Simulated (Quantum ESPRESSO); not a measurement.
# The gap of GaSe monolayer as spectra show it

GaSe monolayer, with a = 3.699 Å in the plane. Computed with PBEsol in Quantum ESPRESSO (a plane-wave cutoff of 544 eV and 12 × 12 × 1 k-points). Each shell's density of states is weighted with its atomic cross section and its angular factor (unpolarised light, analyser at 60°) and broadened (Gaussian of 0.6 eV, Lorentzian of 0.1 eV growing by 0.08 eV per eV of depth). Atoms further below the surface count less. The inverse spectrum is the broadened density of empty states without matrix elements.

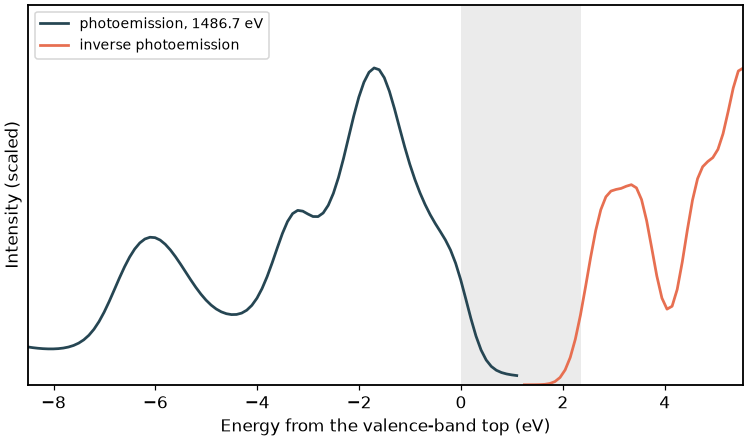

The levels leave a gap of 2.4 eV (shaded). Read at a tenth of each curve's maximum in the plot, the two spectra stand 1.7 eV apart: broadening carries the photoemission edge 0.4 eV into the gap and broadening carries the inverse edge 0.2 eV into the gap. By the density of states the highest filled states are mainly Se 4p (67 %) with Ga 4p (25 %).

PBEsol as a rule gives too small a gap.

Wall times in the study that this comes from, which may hold more runs than are used here (PBEsol, GaSe, 4 atoms, k-mesh 12×12×1, cutoff 544.2 eV), all on 8 MPI ranks of Arm Neoverse V2, shared host:

| program | run | wall time |
| --- | --- | --- |
| Quantum ESPRESSO's pw.x | SCF | 22 s |
| Quantum ESPRESSO's projwfc.x | projections | 0.99 s |

Each time is that of one step. Some steps read the files of earlier runs, which need not all be listed here.

[This study's Quantum ESPRESSO runs used version 7.5.]
